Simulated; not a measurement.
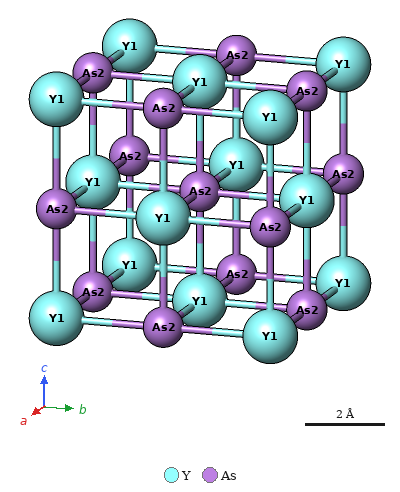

Figure 1. The structure (ball-and-stick view of the cell 4 times as large as that of the calculation, set on its symmetry axes, seen slightly off an axis; atoms are numbered from 1 in the order of the input). Near neighbours in the crystal (not all of them lie inside the picture): Y has 6 As at 2.89 Å; As has 6 Y at 2.89 Å.

## YAs: single-point calculation

The run: single-point calculation of YAs (2 atoms in the cell). Method and program: DFT r2SCAN, scalar-relativistic, plane waves, PAW, no spin polarisation.

The structure derives from an entry of the Crystallography Open Database. Figures and captions count atoms from 1; the log counts them from 0 in places.

### Input file
```yaml
crystal:
  lattice:
    - [0.0, 2.893, 2.893]
    - [2.893, 0.0, 2.893]
    - [2.893, 2.893, 0.0]
  atoms:
    - { symbol: "Y", position: [0.0, 0.0, 0.0] }
    - { symbol: As, position: [0.5, 0.5, 0.5] }
basis:
  ecutwfc: 500
kpoints:
  mp_grid: { grid: [14, 14, 14] }
hamiltonian:
  xc: r2scan
scf:
  occupations: { method: gaussian, width: 0.15 }
output:
  forces: true
  stress: true
  eigenvalues: true
```

Machine: 1 thread of an Arm (aarch64) CPU, shared host.

Launch command:
```bash
dft run input.yaml --threads 1 --pin off --max-ram 1228MiB --backend cpu --events-out ev --progress --plain --runs-dir out
```

### Output
```
Engine: dft, aarch64-unknown-linux-gnu
Pseudopotentials: kind: paw
Pseudopotential: Y, paw, valence charge 11, recommended cutoff 500 eV (meta_gga), Y.paw
Pseudopotential: As, paw, valence charge 15, recommended cutoff 500 eV (meta_gga), As.paw
Functional definition: r2SCAN
  parameter k0 = 0.174
  parameter k1 = 0.065
  parameter a1 = 4.9479
  exchange = r2scan_x(k0 = k0, k1 = k1, a1 = a1)
  correlation = r2scan_c
Crystal: 2 atoms, lattice volume = 48.426 Å³
Basis set: ecut = 500 eV, 1243 PW (Γ), exchange–correlation on 120×120×120 points (64 copies of the dense FFT grid, shifted against one another)
Bands: 17, of which v1, the nominal top of the filled ones, is band 13 counted from 1 (12 counted from 0)
Symmetry: 48 space group operations
Space group: Fm-3m (ITA 225), of the structure as read, at distance tolerance 3.6e-5 Å
k-points: 104 of 2744
Non-local potential: Y, projectors of the file, l = 0: 3, l = 1: 2, l = 2: 2, l = 3: 1
Non-local potential: As, projectors of the file, l = 0: 2, l = 1: 2, l = 2: 3, l = 3: 1
PAW form: soft (Blöchl's): semilocal exchange-correlation on the pseudo side does not see the compensation charge
PAW frozen core: Y, regenerated for the run's functional (the file was generated under x = pbe(κ = 0.804, μ = 0.2195149727645171), c = pbe(β = 0.06672455060314922))
PAW frozen core: As, regenerated for the run's functional (the file was generated under x = pbe(κ = 0.804, μ = 0.2195149727645171), c = pbe(β = 0.06672455060314922))
PAW one-centre angular grid: Y, 590 points (default); XC on 160 Gauss nodes
PAW one-centre angular grid: As, 590 points (default); XC on 160 Gauss nodes
Initial density: superposition of atomic densities (neutral atoms: chi_scale 0, normalization atom), corrected by the library's trained network
Initial wavefunctions: pseudopotential atomic-orbital guess
Functional: x = r2scan, c = r2scan; τ floored in thin density (d = 2e-4 eV/Å³)
SCF iter   1: F=—  HF=-8727.932498 eV  |F-HF|=—  |Δ(HF+E_count)|=         —  Δρ=7.84e-3  dr2=6.40e-2  dr2_τ=9.83e-3  ethr=1.77e-3  ⟨swp⟩=5.5  Hψ=7892  notcnv=0
preconditioner: auto → Kerker (q_TF=auto, 2.460 Å⁻¹)  [metal: Δε(μ)=0.051 eV  Ē_g=8.160 eV  σ=0.150 eV  W_gap=0.19  n_scr=14 (ndim 8)  ℏωp=15.1 eV  f_vac=0.000  D(μ)=0.15/eV (n_scr^D=0)]
SCF iter   2: F=—  HF=-8727.960612 eV  |F-HF|=—  |Δ(HF+E_count)|=   2.81e-2  Δρ=4.95e-3  dr2=2.39e-2  dr2_τ=2.88e-4  ethr=2.46e-4  ⟨swp⟩=2.8  Hψ=3909  notcnv=0
SCF iter   3: F=—  HF=-8727.955637 eV  |F-HF|=—  |Δ(HF+E_count)|=   4.98e-3  Δρ=1.64e-3  dr2=2.29e-3  dr2_τ=7.72e-5  ethr=9.18e-5  ⟨swp⟩=2.7  Hψ=2735  notcnv=0
SCF iter   4: F=—  HF=-8727.955260 eV  |F-HF|=—  |Δ(HF+E_count)|=   3.77e-4  Δρ=6.29e-4  dr2=9.97e-5  dr2_τ=7.30e-6  ethr=8.82e-6  ⟨swp⟩=3.0  Hψ=3056  notcnv=0
SCF iter   5: F=—  HF=-8727.955314 eV  |F-HF|=—  |Δ(HF+E_count)|=   5.37e-5  Δρ=1.76e-4  dr2=2.31e-5  dr2_τ=2.19e-7  ethr=3.83e-7  ⟨swp⟩=2.0  Hψ=2468  notcnv=0
SCF iter   6: F=—  HF=-8727.955318 eV  |F-HF|=—  |Δ(HF+E_count)|=   4.51e-6  Δρ=2.18e-5  dr2=2.85e-7  dr2_τ=1.17e-8  ethr=8.87e-8  ⟨swp⟩=2.0  Hψ=2185  notcnv=0
SCF iter   7: F=-8727.955319 eV  HF=-8727.955319 eV  |F-HF|=3.23e-8  |Δ(HF+E_count)|=   2.95e-7  Δρ=6.96e-6  dr2=3.56e-8  dr2_τ=3.03e-10  ethr=3.85e-10  ⟨swp⟩=5.1  Hψ=7227  notcnv=0
SCF 1 converged in 7 iterations: F = -8727.955319 eV  dr2 = 3.56e-8
  greatest PAW one-centre occupation: 0.999 electrons in one spin orbital (limit 2), on the As atom at site 1 (counted from 0), in its partial waves of l = 2
SCF converged after 7 iterations
Free energy (F): -8727.955319 eV
Harris-Foulkes:  -8727.955319 eV  (|F-HF|=3.23e-8)
Internal energy: -8727.953451 eV  (E = F + TS)
E sigma→0 (E₀):  -8727.954385 eV
Entropy (-TS):   -0.001868 eV (-0.934 meV/atom)
Fermi energy:    10.757319 eV
--- Per-component energies (eV) ---
  E_band       = -333.895475
  E_kinetic    = 410.212869
  E_local      = -2319.593767  (includes V_loc(G=0)·N_el)
  E_nonlocal   = -621.024627
  E_hartree    = 1159.388119
  E_xc         = -244.619478
  E_vxc        = -309.219034  (∫ρ·V_xc dr)
  E_paw        = -4689.227707  (= ΣΔE_a)
  E_vpaw       = 170.629660  (= ΣTr[D̂ρ^β])
  E_aug_tail   = -0.000003  (compensation charges beyond the density's cutoff)
  E_vtau       = 16.324023  (kinetic-family band-sum trace: ∫τ·v_τ [+ j·A + Jᵃ·Aᵃ] dr)
  E_ewald      = -2421.477495
  E_core_change = -1.611361  (= ΣΔE_core)
  E_smearing   = -0.001868  (= −TS)
  E_closure    = 0.000000  (closes the sum)
  Σ components = -8727.955319   (vs F -8727.955319, Δ=0.00e0)
--- Forces (eV/Å), atoms counted from 1 ---
  atom   1  Y     -0.00000000     0.00000000     0.00000000
  atom   2  As     0.00000000     0.00000000     0.00000000
  max |Σ_I F_I| component: 2.24e-30 eV/Å
--- Stress (GPa, compression-positive) ---
        1.690235       0.000000      -0.000000
       -0.000000       1.690235      -0.000000
       -0.000000      -0.000000       1.690235
  P = ⅓ Tr σ = 1.6902 GPa (16.902 kbar)
--- Band table (eV; the first three rows and the last of 104) ---
  k-point 0: bands = ["-33.2383", "-24.3138", "-24.3138", "-24.2979", "-24.2979", "-24.2979", "-12.5121", "-12.5121", "-12.5121", "-0.7911", "11.0853", "11.0853", "11.0853", "12.3476", "12.3476", "12.3476", "13.0556"]
  k-point 1: bands = ["-33.2376", "-24.3138", "-24.3138", "-24.2979", "-24.2978", "-24.2978", "-12.5237", "-12.5127", "-12.5127", "-0.7311", "10.5527", "10.7534", "10.7534", "12.4696", "12.4696", "12.5666", "13.4445"]
  k-point 2: bands = ["-33.2356", "-24.3139", "-24.3139", "-24.2978", "-24.2977", "-24.2977", "-12.5559", "-12.5144", "-12.5144", "-0.5578", "9.5779", "10.1626", "10.1626", "12.7210", "12.7210", "12.8062", "14.3125"]
  k-point 103: bands = ["-33.2204", "-24.3140", "-24.3119", "-24.2976", "-24.2970", "-24.2961", "-12.6459", "-12.6227", "-12.5880", "0.4480", "8.0323", "8.2913", "8.3287", "13.2237", "14.2650", "14.8825", "15.5880"]
```

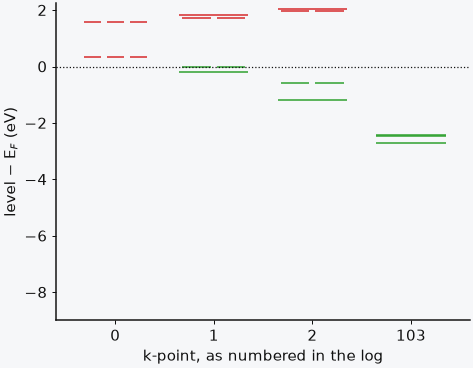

Figure 2. Kohn–Sham levels near the Fermi level (dotted) at the few k-points that the log prints; levels within 0.02 eV of each other stand side by side. The system is metallic on the full mesh.

### Key numbers

```tsv
quantity	value
outcome	converged
space group (tolerance 0.01 Å)	Fm-3m (225)
electrons treated	26
free energy	−8727.9553 eV
Fermi energy	10.757 eV
gap on the k-point mesh	none (metallic)
pressure	1.69 GPa
largest force (length of the vector)	under 0.001 eV/Å
wall time	13 s
peak memory	0.5 GiB
```
